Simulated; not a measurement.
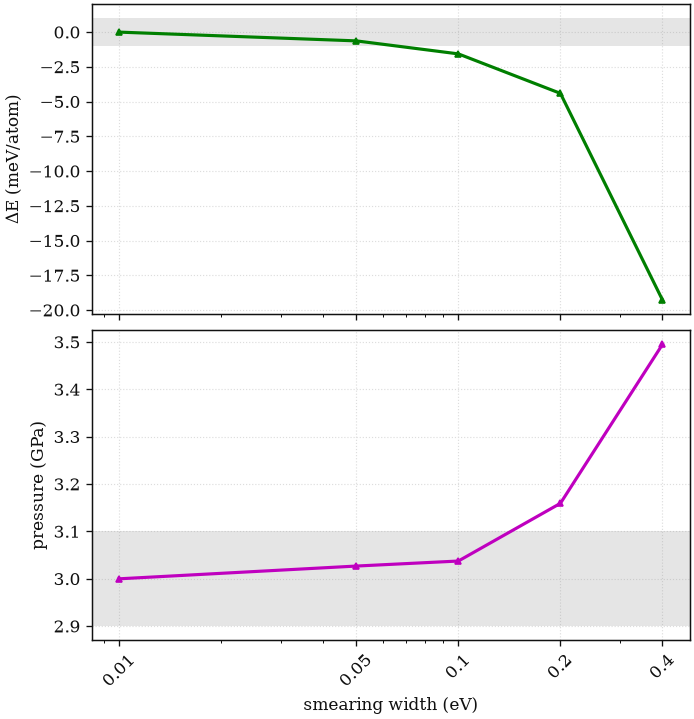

One cell, run at 5 values of the smearing width.
ScIn3 (Pm-3m, 4 atoms in the cell); DFT PBE, scalar-relativistic, plane waves, PAW; cutoff 420 eV, 5×5×5 k-mesh, Gaussian smearing.
ΔE is the free energy less its value at the smallest setting, 0.01 eV.
Dashed lines or grey bands mark the tolerance: 1 meV/atom and 0.1 GPa.

### What is enough for the free energy to 1 meV/atom?

The free energy is within 1 meV/atom of the smallest setting's value from 0.05 eV down. It is off by −19 meV/atom at 0.4 eV, −4.4 meV/atom at 0.2 eV and −1.6 meV/atom at 0.1 eV. The free energy falls with the width because it holds the −TS term of the fractional occupations.

### And the pressure, to 0.1 GPa?

The pressure is within 0.1 GPa of the smallest setting's value from 0.1 eV down. It is 3.49 GPa at 0.4 eV, 3.16 GPa at 0.2 eV and 3.00 GPa at 0.01 eV.

Time and hardware: 5 timed runs behind this (PBE single point; inputs of 4 atoms) needed 0.4 to 0.42 s of wall time each (median 0.41 s), on 2 threads (processor not recorded). The program was a development build.
